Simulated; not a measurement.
# Charge state 0 of Li_i (void) in MgF2 (P4_2/mnm), part 2 of 2

How does the lattice of MgF2 (P4_2/mnm) respond to Li_i (void) at charge 0, and which states lie at the filling edge? The model is a cell of 72 host atoms with 1 Li put in.

Plane-wave PAW DFT, PBEsol; relaxation and single points of a defect supercell.

So far: The starting structure; Relaxation, PBEsol.

### 2. Relaxation, PBEsol (continued)

Level of this step: plane-wave PAW DFT, PBEsol; relaxation of all atoms of a defect supercell; PAW set soft_1.

The steps of the relaxation:

| step | energy less that of the first step (eV) | largest force component (eV/Å) |
| --- | --- | --- |
| 1 | 0.0000 | 2.8008 |
| 2 | -1.0399 | 1.9646 |
| 3 | -1.9109 | 0.1686 |
| 4 | -1.9394 | 0.0958 |
| 5 | -1.9587 | 0.0514 |
| 6 | -1.9697 | 0.0890 |
| 7 | -1.9842 | 0.0132 |
| 8 | -1.9842 | 0.0127 |
| 9 | -1.9843 | 0.0132 |

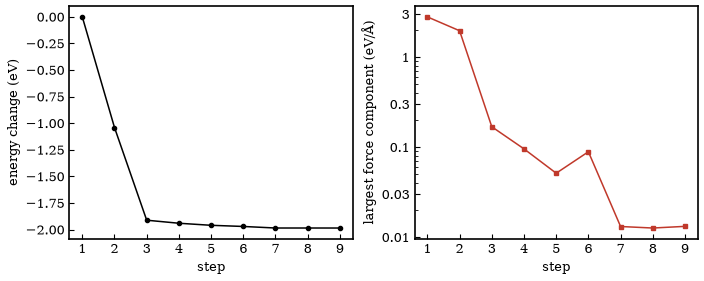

Energy and largest force along the relaxation.

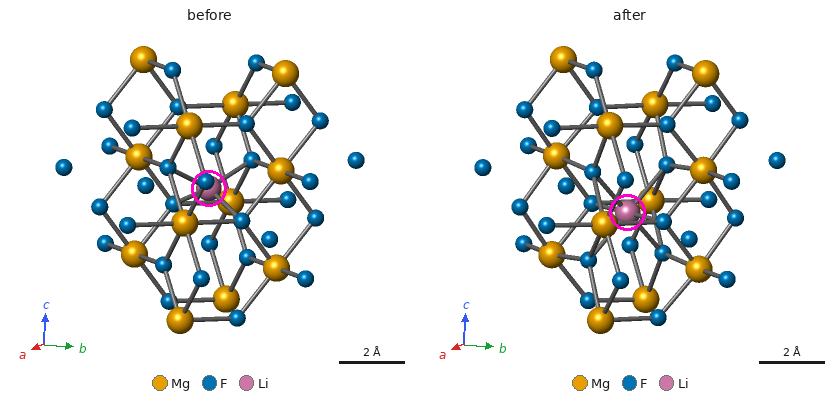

Before and after: the atoms that start within 5 Å of the centre. Li73, which moves most, is ringed if it is among them. Bonds to atoms that aren't drawn are left out.

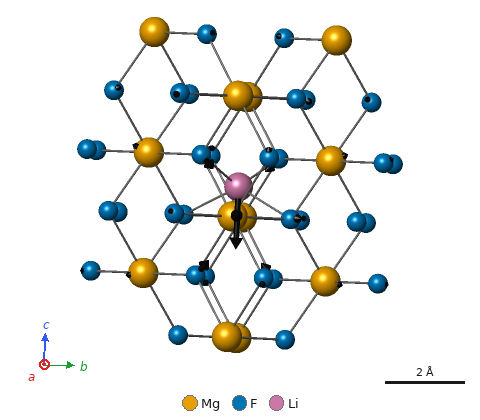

Displacements in the relaxation from the typed sites near the centre, exaggerated, the mean shift taken out; the longest in the cell stands for 0.76 Å. Bonds to atoms that aren't drawn are left out.

The atoms that moved most (Å, from the sites as typed, ahead of the random displacement, the mean shift of all atoms taken out):

| atom | dx | dy | dz | length |
| --- | --- | --- | --- | --- |
| Li73 | 0.000 | 0.000 | -0.763 | 0.763 |
| Mg37 | -0.221 | -0.063 | 0.011 | 0.230 |
| Mg1 | 0.221 | 0.063 | 0.011 | 0.230 |
| F39 | 0.120 | -0.116 | 0.154 | 0.227 |
| F5 | -0.119 | 0.116 | 0.154 | 0.227 |
| F11 | -0.120 | 0.118 | -0.133 | 0.214 |
| F45 | 0.120 | -0.117 | -0.132 | 0.213 |
| F40 | -0.095 | -0.083 | 0.010 | 0.127 |

The largest force component ends at 0.0132 eV/Å, within the tolerance of 0.02 eV/Å. The energy fell by 1.98 eV, counted from the randomly displaced start.

Neighbours of Li73 at the end:

| atom | distance (Å) |
| --- | --- |
| F6 | 1.799 |
| F40 | 1.800 |
| F39 | 2.048 |
| F5 | 2.049 |
| F11 | 2.059 |
| F45 | 2.059 |
| Mg37 | 2.541 |
| Mg1 | 2.542 |

### 3. Levels and charges at this geometry

Defect states can disperse in a cell of this size, so the energy is taken again at a 2×2×2 shifted mesh, on the relaxed structure. This run also reports how far each state near the gap is spread, and the spin density at the nuclei.

The sampling is now a 2×2×2 shifted mesh.

q0_M1.point/input.yaml

```yaml
crystal:
  checkpoint: "../q0_M1.relax.run"
  host: checkpoint
basis:
  ecutwfc: 420
  xc_grid: 2
hamiltonian:
  xc: pbesol
  pseudopotentials: { kind: paw, paw: { folder: soft_1 }, xc_functional: pbe }
kpoints:
  mp_grid: { grid: [2, 2, 2], shift: [0.5, 0.5, 0.5] }
magnetization:
  spin_polarized: true
  initial_magnetization: 1
  spin_locking: { lock_magnetization: hard }
scf:
  occupations: { method: fermi_dirac, width: 0.01 }
  max_iter: 100
output:
  forces: true
  eigenvalues: true
  charged_corrections:
    epsilon: [2.03, 2.03, 2.06]
    static_epsilon: [5.73, 5.73, 4.84]
    defect_position: [0.0, 0.25, 0.25]
  eigenstates: { localisation: true }
  populations: true
  efg: {}
  band_densities: [{ bands: [v1, v1] }, { bands: [c1, c1] }]
  write_density: true
  write_potential: true
  volumetric_format: npy
checkpoint:
  read: "../q0_M1.relax.run"
  write: "../q0_M1.point.run"
  compress: false
  write_wavefunctions: false
  write_every: 100000
```

Started as:

```bash
$ dft run input.yaml --threads 4 --pin off --max-ram 7536MiB --backend cpu --events-out ev --progress --plain --runs-dir out
```

Numbers of over 12 decimals in the logs are rounded to 6 here.

What it wrote:

```text
[...]
crystal.checkpoint: the structure is that of <dir>, a `relax` run, at its step 9: its result, under pbesol at a charge of 0 e; 73 atoms read, 0 with a starting moment; crystal.structure_sha256 for this input is
[...]
Crystal: 73 atoms, lattice volume = 791.292 Å³
Basis set: ecut = 420 eV, 15483 PW (Γ), exchange–correlation on 128×128×128 points (8 copies of the dense FFT grid, shifted against one another)
Bands: 363, of which v1, the nominal top of the filled ones, is band 290 counted from 1 (289 counted from 0)
Symmetry: 1 space group operations
[...]
k-points: 4 of 8 (time reversal used)
[...]
Stability of the state it starts from, as read at its close in the collinear treatment: not read negative (Ritz values of 1 − χ₀K, real part plus size of imaginary part, from 1.0 to 1.2, by its mixing steps under no symmetry); [...]
Starting moments: Σ|m| = 1 μB on 73 of 73 sites; this step starts from the density that it was given
[...]
iter 1 solved again at ethr=5.32e-8 eV; its pass at ethr=3.10e-3 eV (dr2=3.08e-4 eV) is discarded
[...]
SCF iter   5: F=-84631.823342 eV  HF=-84631.823342 eV  |F-HF|=9.49e-9  |Δ(HF+E_count)|=   1.04e-7  Δρ=8.62e-7 (↑8.62e-7 ↓8.54e-7)  dr2=2.51e-8  dr2_m=3.19e-10  M=1.000 μB ∫|m|=1.014 μB  ethr=1.73e-11  ⟨swp⟩=9.6  Hψ=17747  notcnv=0
SCF 1 converged in 5 iterations: F = -84631.823342 eV  dr2 = 2.51e-8
[...]
SCF converged after 5 iterations
Magnetization: 1.0000 μB (290.0000 up, 289.0000 down)
Absolute magnetization: 1.0142 μB (∫|ρ↑−ρ↓|, with the PAW one-centre terms)
[...]
Per-site moments (μB) at R_I (Å): [(0.00437293, 0.796074), (0.00401841, 0.807759), (0.00265873, 0.800393), [... 70 left out ...]
Free energy (F): -84631.823342 eV
[...]
Internal energy: -84631.823342 eV  (E = F + TS)
E sigma→0 (E₀):  -84631.823342 eV
Fermi energy:    9.686636 (↑ 10.236871, ↓ 5.966082) eV
[...]
--- Forces (eV/Å), atoms counted from 1 ---
  atom   1  Mg    -0.00982211    -0.00080441     0.00292294
  atom   2  Mg    -0.00125397    -0.00262094     0.00308455
  [... 2 atoms left out ...]
  atom   5  F      0.00686679    -0.00537042    -0.01158791
  atom   6  F     -0.01087092    -0.00677334     0.00210375
  [... 1 atom left out ...]
  atom   8  Mg    -0.00029823     0.00331925    -0.00219836
  [... 2 atoms left out ...]
  atom  11  F      0.01064901    -0.01115347     0.00766541
  [... 14 atoms left out ...]
  atom  26  Mg    -0.00180272    -0.00289338    -0.00265490
  [... 12 atoms left out ...]
  atom  39  F     -0.00887207     0.00658166    -0.01338307
  atom  40  F      0.01188018     0.00757002    -0.00031165
  [... 4 atoms left out ...]
  atom  45  F     -0.00891987     0.00993547     0.00629873
  [... 27 atoms left out ...]
  atom  73  Li    -0.00019156    -0.00060240     0.00595353
  max |Σ_I F_I| component: 1.84e-6 eV/Å
--- PAW observables at the nuclei: V_zz in 10²¹ V/m², potentials from the cell's mean, atoms counted from 1 ---
  atom   1  Mg V_zz =    -0.754688   η = 0.8955   by run symmetry: allowed
            electrostatic potential = -1099.987507 V   contact ρ = 7791.162417 e/Å³   contact ρ_s (e/Å³): all electrons +0.518848, valence +0.518464
  [... 6 lines on atoms farther from the defect left out ...]
  atom   5  F  V_zz =    -4.672110   η = 0.2956   by run symmetry: allowed
[...]
atom   6  F  V_zz =    -3.374476   η = 0.6852   by run symmetry: allowed
[...]
atom   8  Mg V_zz =    -0.641668   η = 0.9953   by run symmetry: allowed
[...]
atom  11  F  V_zz =    -4.687748   η = 0.2913   by run symmetry: allowed
[...]
atom  26  Mg V_zz =    +0.641846   η = 0.9993   by run symmetry: allowed
[...]
atom  39  F  V_zz =    -4.670416   η = 0.2951   by run symmetry: allowed
[...]
atom  40  F  V_zz =    -3.373745   η = 0.6857   by run symmetry: allowed
[...]
atom  45  F  V_zz =    -4.689818   η = 0.2920   by run symmetry: allowed
[...]
atom  73  Li V_zz =    +0.149526   η = 0.9506   by run symmetry: allowed
[...]
--- Band table (eV; the first three rows and the last of 8) ---
[...]
[... further k-points left out ...]
--- Löwdin populations: 73 sites ---
  site symbol       q [e]    m [muB]
     0     Mg      8.3781     0.0353
     1     Mg      8.3723     0.0311
  [... 2 atoms left out ...]
     4      F      7.7624     0.0054
     5      F      7.7626     0.0055
  [... 1 atom left out ...]
     7     Mg      8.3723     0.0311
  [... 2 atoms left out ...]
    10      F      7.7624     0.0054
  [... 14 atoms left out ...]
    25     Mg      8.3723     0.0311
  [... 12 atoms left out ...]
    38      F      7.7624     0.0054
    39      F      7.7626     0.0055
  [... 4 atoms left out ...]
    44      F      7.7624     0.0054
  [... 27 atoms left out ...]
    72     Li      2.2862     0.0351
  spilling = 0.004373 (of n_electrons = 579.000000)
--- Band densities, each state counted as filled ---
  window                                       electrons  max residual (eV)  cut levels
  bands: [v1, v1]                    1.000000 + 1.000000             1.3e-4           0
  bands: [c1, c1]                    1.000000 + 1.000000             2.1e-4           0
```

It took 3.1 min on 4 threads of Arm Neoverse V1, shared host; peak memory 5.3 GiB.

Under PBEsol at a 2×2×2 shifted mesh the largest force component on this structure is 0.01 eV/Å.

States next to the filling edge at the first k-point, on the run's own zero (eigenstates.tsv). The participation number counts the atoms that a state is spread over, of 73; bands count from 0.

| spin | band | energy (eV) | occupation | participation | largest share on | share |
| --- | --- | --- | --- | --- | --- | --- |
| down | 283 | 1.912 | 1.00 | 29.1 | F29 | 0.06 |
| down | 284 | 1.933 | 1.00 | 27.6 | F53 | 0.07 |
| down | 285 | 1.998 | 1.00 | 24.6 | F60 | 0.08 |
| down | 286 | 2.003 | 1.00 | 25.2 | F33 | 0.08 |
| down | 287 | 2.031 | 1.00 | 28.4 | F33 | 0.07 |
| down | 288 | 2.211 | 1.00 | 33.2 | F71 | 0.06 |
| down | 289 | 9.722 | 0.00 | 71.0 | F4 | 0.02 |
| down | 290 | 10.887 | 0.00 | 59.0 | F4 | 0.03 |
| down | 291 | 10.984 | 0.00 | 58.0 | F18 | 0.03 |
| down | 292 | 11.041 | 0.00 | 62.1 | F72 | 0.03 |
| down | 293 | 11.958 | 0.00 | 57.3 | F64 | 0.03 |
| up | 284 | 1.926 | 1.00 | 27.6 | F53 | 0.07 |
| up | 285 | 1.990 | 1.00 | 24.8 | F60 | 0.08 |
| up | 286 | 1.996 | 1.00 | 24.8 | F33 | 0.08 |
| up | 287 | 2.024 | 1.00 | 28.3 | F33 | 0.07 |
| up | 288 | 2.204 | 1.00 | 33.2 | F71 | 0.06 |
| up | 289 | 9.652 | 1.00 | 70.9 | F4 | 0.02 |
| up | 290 | 10.816 | 0.00 | 58.7 | F4 | 0.03 |
| up | 291 | 10.918 | 0.00 | 57.8 | F18 | 0.03 |
| up | 292 | 10.976 | 0.00 | 61.5 | F72 | 0.03 |
| up | 293 | 11.891 | 0.00 | 55.4 | F64 | 0.03 |
| up | 294 | 11.913 | 0.00 | 53.1 | F10 | 0.04 |

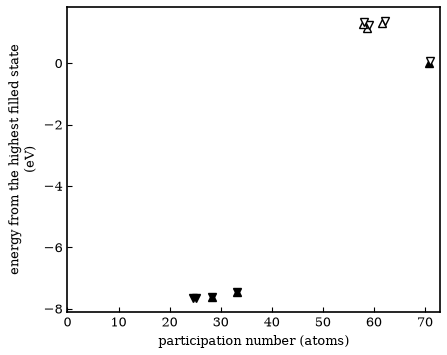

States next to the filling edge at the first k-point: energy against spread. Filled marks are occupied, open marks empty; triangles up and down are the spins.

Under PBEsol at the first k-point of a 2×2×2 shifted mesh, the highest filled state is spin up, spread over 71 of 73 atoms, and the lowest empty one, 0.07 eV above it, is spin down, spread over 71 of 73 atoms.

Löwdin populations of the atoms near the centre, and their excess over far atoms of the same element, which can also hold differences between inequivalent host sites (the log counts sites from 0):

| atom | distance from the centre (Å) | electrons | excess |
| --- | --- | --- | --- |
| Li73 | 0.76 | 2.286 | - |
| F11 | 1.64 | 7.762 | -0.016 |
| F45 | 1.64 | 7.762 | -0.016 |
| F6 | 1.95 | 7.763 | -0.016 |
| F40 | 1.96 | 7.763 | -0.016 |
| Mg26 | 2.53 | 8.372 | 0.002 |
| Mg8 | 2.53 | 8.372 | 0.002 |
| F5 | 2.62 | 7.762 | -0.016 |

The atoms' spheres hold 0.21 of the 1 μB, none over 0.01 μB.

Isotropic hyperfine couplings from the contact spin densities (Fermi contact term with core polarisation, no dipolar part), the largest:

| atom | isotope | distance from the centre (Å) | contact spin density (e/Å³) | A (MHz) |
| --- | --- | --- | --- | --- |
| F39 | 19F | 2.62 | 0.606 | 377.7 |
| F5 | 19F | 2.62 | 0.605 | 377.4 |
| F11 | 19F | 1.64 | 0.605 | 377.3 |
| F45 | 19F | 1.64 | 0.604 | 376.8 |
| F4 | 19F | 4.10 | 0.573 | 357.2 |
| F42 | 19F | 4.10 | 0.573 | 357.2 |
| F41 | 19F | 4.13 | 0.537 | 334.6 |
| F3 | 19F | 4.12 | 0.536 | 334.5 |
| F9 | 19F | 3.50 | 0.536 | 334.1 |
| F47 | 19F | 3.51 | 0.535 | 333.7 |

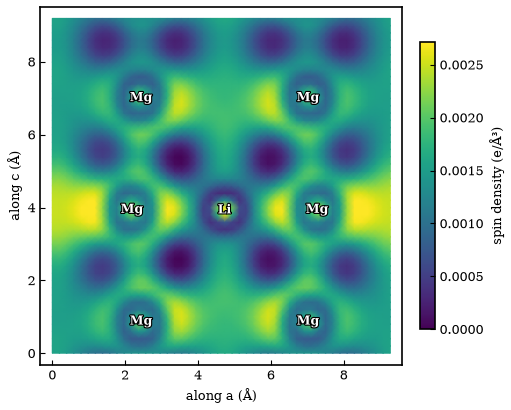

Spin density in the ac plane at fractional y = 0.250, through the centre, with atoms of Mg and Li within 0.45 Å of it.

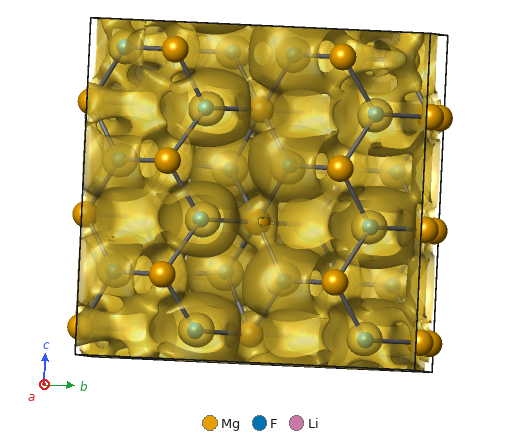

Surface of spin density = 0.0013 e/Å³, which holds about 70 % of the integral of its size.

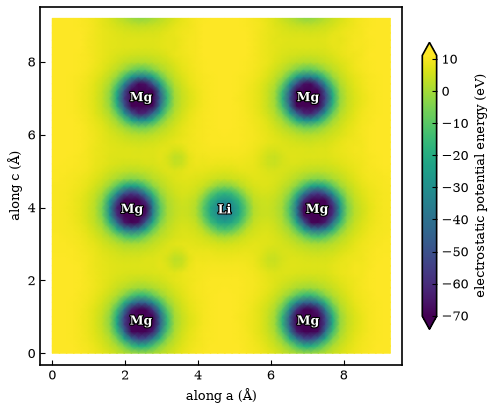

Electrostatic potential energy in the ac plane at fractional y = 0.250, through the centre, with atoms of Mg and Li within 0.45 Å of it. With pseudopotentials it is smooth inside the atoms' cores, unlike the true potential.

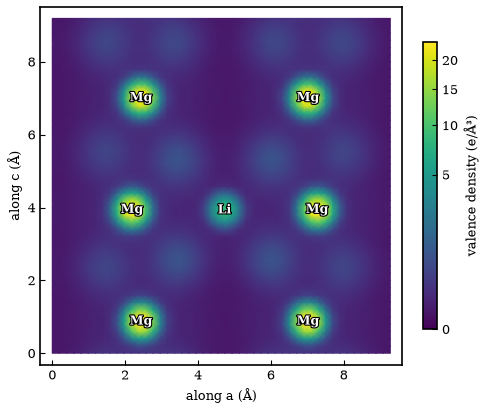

Valence density in the ac plane at fractional y = 0.250, through the centre, with atoms of Mg and Li within 0.45 Å of it. It is the smooth field of the valence electrons, not physical close to the nuclei. The colour scale is stretched toward low values.

From the caveats of place-levels on the PBEsol run of this state at a 2×2×2 shifted mesh, each cut to its opening words:

- charge 0 (1 μB): a band-filling correction moves a carrier to the host's band edge, which changes its energy by -0.089 eV
- charge 0 (1 μB): its displacements don't fall off away from the defect: farther atoms stand 0.034 Å off the host's places
- charge 0 (1 μB): flagged: stability check not made

### 4. What came out

```json
{
 "charge": "0",
 "total moment": "1.00 μB, locked in the input",
 "energy gained in the first finished relaxation of this state as set up": "1.98 eV, from the start as set up",
 "largest displacement from the places given at the start": "0.76 Å",
 "neighbours of Li73": "F 1.80, F 1.80, F 2.05, F 2.05, F 2.06, F 2.06 Å",
 "highest filled state at the first k-point": "spin up, spread over 71 of 73 atoms",
 "lowest empty state at the first k-point": "0.07 eV above it, spin down, spread over 71 of 73 atoms"
}
```

In words: At charge 0 the cell relaxes by 1.98 eV from its start (a figure that depends in part on that start) in its first finished relaxation; after the last one (PBEsol) atoms stand up to 0.76 Å from the places given at the start; at the first k-point the highest filled state is spread over 71 of 73 atoms and the lowest empty one lies 0.07 eV above it. place-levels (PBEsol) holds charge 0 at 1 μB, and puts (+1/0) at 6.93 eV (with band filling) above the valence top, with a gap of 6.89 eV. The energy fell by 1.984 eV from the randomly displaced start; against the sites as typed, Li73 ends farthest off, by 0.76 Å, once the mean shift is taken out. Li73 ends 0.76 Å from where it was put, so the defect's name tells the start alone. Under PBEsol at a 2×2×2 shifted mesh, the place-levels run that reads this state adds a band-filling term of -0.09 eV, which it does where it finds carriers beyond a band edge of the host. Under PBEsol the spin or a carrier reads as spread out; as far as it is, those hyperfine couplings shrink as the cell grows and aren't those of a centre alone. What this leaves open: PBEsol makes the gap too small and tends to spread out bound carriers.

[Logs are printed without paths, hosts, clocks, repeated set-up lines and the standing remarks that a program may print on its own settings, such as how far it seeks lower states.]

[Hosts, paths, dates, database ids (printed as entryN), source tags and the programs' standing remarks are cut or masked in the printed files.]

[A defect's name tells the site on which it was built; relaxed atoms can leave that site.]

[For some hosts the program warned that the k-mesh of the response run may be too coarse for force constants and the static dielectric constant; such warnings are not shown here.]
